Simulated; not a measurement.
## Run report: SnSb, single-point calculation

SnSb (Fm-3m, 2 atoms in the cell), computed with DFT, PBE, plane waves, PAW, no spin polarisation.

The structure derives from an entry of the Crystallography Open Database. Figures and captions count atoms from 1; the log counts them from 0 in places.

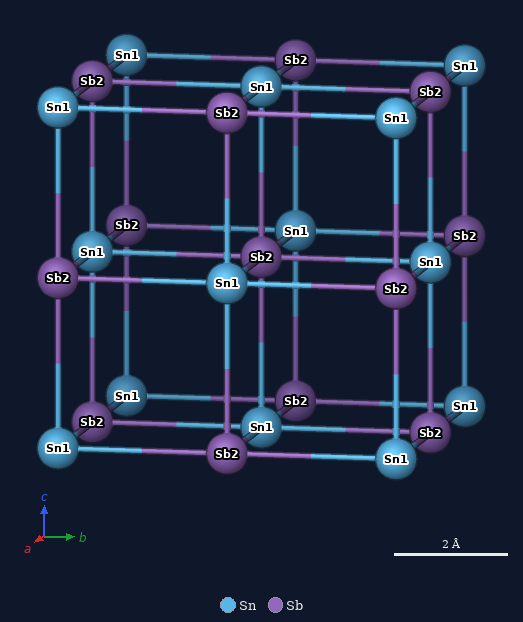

The structure as given in the input (ball-and-stick view of the cell 4 times as large as that of the calculation, set on its symmetry axes, seen slightly off an axis; atoms are numbered from 1 in the order of the input). Near neighbours in the crystal (not all of them lie inside the picture): Sn has 6 Sb at 3.07 Å; Sb has 6 Sn at 3.07 Å.

Input:
```yaml
crystal:
  lattice:
    - [0.0, 3.0650000133, 3.0650000133]
    - [3.0650000133, 0.0, 3.0650000133]
    - [3.0650000133, 3.0650000133, 0.0]
  atoms:
    - { symbol: Sn, position: [0.0, 0.0, 0.0] }
    - { symbol: Sb, position: [0.5, 0.5, 0.5] }
basis:
  ecutwfc: 420
  ecutrho_ratio: 4
kpoints:
  mp_grid: { grid: [10, 10, 10] }
hamiltonian:
  xc: pbe
scf:
  occupations: { method: gaussian, width: 0.05 }
  lower_state_search: standard
output:
  forces: true
  stress: true
```

Launched with:
```bash
dft run input.yaml --threads 4 --pin off --max-ram 9216MiB --backend cpu --events-out ev --progress --plain --runs-dir out
```

What the program printed:
```
Engine: dft, aarch64-unknown-linux-gnu
Pseudopotentials: kind: paw
Pseudopotential: Sn, paw, valence charge 14, recommended cutoff 420 eV (normal), Sn.paw
Pseudopotential: Sb, paw, valence charge 15, recommended cutoff 420 eV (normal), Sb.paw
Functional definition: PBE
  parameter kappa = 0.804
  parameter beta = 0.06672455060314922
  exchange = pbe_x(kappa = kappa, mu = beta*pi^2/3)
  correlation = pbe_c(beta = beta)
Crystal: 2 atoms, lattice volume = 57.587 Å³
Basis set: ecut = 420 eV, 1139 PW (Γ), exchange–correlation on 60×60×60 points (8 copies of the dense FFT grid, shifted against one another)
Bands: 19, of which v1, the nominal top of the filled ones, is band 15 counted from 1 (14 counted from 0)
Symmetry: 48 space group operations
Space group: Fm-3m (ITA 225), of the structure as read, at distance tolerance 3.9e-5 Å
k-points: 47 of 1000
Non-local potential: Sn, projectors of the file, l = 0: 2, l = 1: 2, l = 2: 2, l = 3: 2
Non-local potential: Sb, projectors of the file, l = 0: 2, l = 1: 2, l = 2: 2, l = 3: 2
PAW form: soft (Blöchl's): semilocal exchange-correlation on the pseudo side does not see the compensation charge
PAW one-centre angular grid: Sn, 590 points (default); XC on 64 Gauss nodes
PAW one-centre angular grid: Sb, 590 points (default); XC on 64 Gauss nodes
Initial density: superposition of atomic densities (neutral atoms: chi_scale 0, normalization atom), corrected by the library's trained network
Initial wavefunctions: pseudopotential atomic-orbital guess
Functional: x = pbe(κ = 0.804, μ = 0.2195149727645171), c = pbe(β = 0.06672455060314922)
SCF iter   1: F=—  HF=-12508.673754 eV  |F-HF|=—  |Δ(HF+E_count)|=         —  Δρ=9.09e-4  dr2=4.51e-4  ethr=1.77e-3  ⟨swp⟩=6.3  Hψ=4685  notcnv=0
preconditioner: auto → none  [insulator: Δε(μ)=0.071 eV  Ē_g=8.890 eV  σ=0.050 eV  W_gap=0.69  n_scr=14 (ndim 8)  ℏωp=14.7 eV  f_vac=0.000  D(μ)=1.70/eV (n_scr^D=14)  ε∞_Penn≈3.7]
SCF iter   2: F=—  HF=-12508.672496 eV  |F-HF|=—  |Δ(HF+E_count)|=   1.26e-3  Δρ=5.48e-4  dr2=2.24e-4  ethr=1.56e-6  ⟨swp⟩=2.2  Hψ=1969  notcnv=0
SCF iter   3: F=—  HF=-12508.672461 eV  |F-HF|=—  |Δ(HF+E_count)|=   3.46e-5  Δρ=1.99e-4  dr2=1.92e-5  ethr=7.74e-7  ⟨swp⟩=2.0  Hψ=1554  notcnv=0
SCF iter   4: F=—  HF=-12508.672469 eV  |F-HF|=—  |Δ(HF+E_count)|=   8.05e-6  Δρ=7.26e-5  dr2=2.22e-6  ethr=6.63e-8  ⟨swp⟩=2.0  Hψ=1085  notcnv=0
SCF iter   5: F=—  HF=-12508.672468 eV  |F-HF|=—  |Δ(HF+E_count)|=   9.53e-7  Δρ=2.67e-5  dr2=3.02e-7  ethr=7.65e-9  ⟨swp⟩=2.0  Hψ=1518  notcnv=0
SCF iter   6: F=-12508.672468 eV  HF=-12508.672468 eV  |F-HF|=6.25e-9  |Δ(HF+E_count)|=   1.74e-7  Δρ=4.48e-6  dr2=6.66e-9  ethr=3.45e-10  ⟨swp⟩=4.9  Hψ=3251  notcnv=0
SCF 1 converged in 6 iterations: F = -12508.672468 eV  dr2 = 6.66e-9
  greatest PAW one-centre occupation: 0.996 electrons in one spin orbital (limit 2), on the Sb atom at site 1 (counted from 0), in its partial waves of l = 2
SCF converged after 6 iterations
Free energy (F): -12508.672468 eV
Harris-Foulkes:  -12508.672468 eV  (|F-HF|=6.25e-9)
Internal energy: -12508.670316 eV  (E = F + TS)
E sigma→0 (E₀):  -12508.671392 eV
Entropy (-TS):   -0.002153 eV (-1.076 meV/atom)
Fermi energy:    10.035194 eV
--- Per-component energies (eV) ---
  E_band       = -253.254803
  E_kinetic    = 393.657928
  E_local      = -2455.180416  (includes V_loc(G=0)·N_el)
  E_nonlocal   = 330.163592
  E_hartree    = 1260.354157
  E_xc         = -521.053388
  E_vxc        = -192.385871  (∫ρ·V_xc dr)
  E_paw        = -8711.952675  (= ΣΔE_a)
  E_vpaw       = -850.213115  (= ΣTr[D̂ρ^β])
  E_aug_tail   = -0.000002  (compensation charges beyond the density's cutoff)
  E_ewald      = -2804.659511
  E_smearing   = -0.002153  (= −TS)
  E_closure    = -0.000000  (closes the sum)
  Σ components = -12508.672468   (vs F -12508.672468, Δ=0.00e0)
--- Forces (eV/Å), atoms counted from 1 ---
  atom   1  Sn    -0.00000000     0.00000000     0.00000000
  atom   2  Sb     0.00000000     0.00000000    -0.00000000
  max |Σ_I F_I| component: 4.87e-29 eV/Å
--- Stress (GPa, compression-positive) ---
        1.695392      -0.000000      -0.000000
        0.000000       1.695392       0.000000
        0.000000      -0.000000       1.695392
  P = ⅓ Tr σ = 1.6954 GPa (16.954 kbar)
```

Results in brief:

- outcome: converged
- space group (tolerance 0.01 Å): Fm-3m (225)
- electrons treated: 29
- free energy: −12508.6725 eV
- Fermi energy: 10.035 eV
- pressure: 1.70 GPa
- largest force (length of the vector): under 0.001 eV/Å
- hardware: 4 threads of Arm Neoverse V1, 24 GiB of memory available, shared host
- wall time: 1.4 s (CPU time 3.3 s)
- peak memory: 0.38 GiB

Settings chosen away from the usual ones: scf.lower_state_search = "standard".
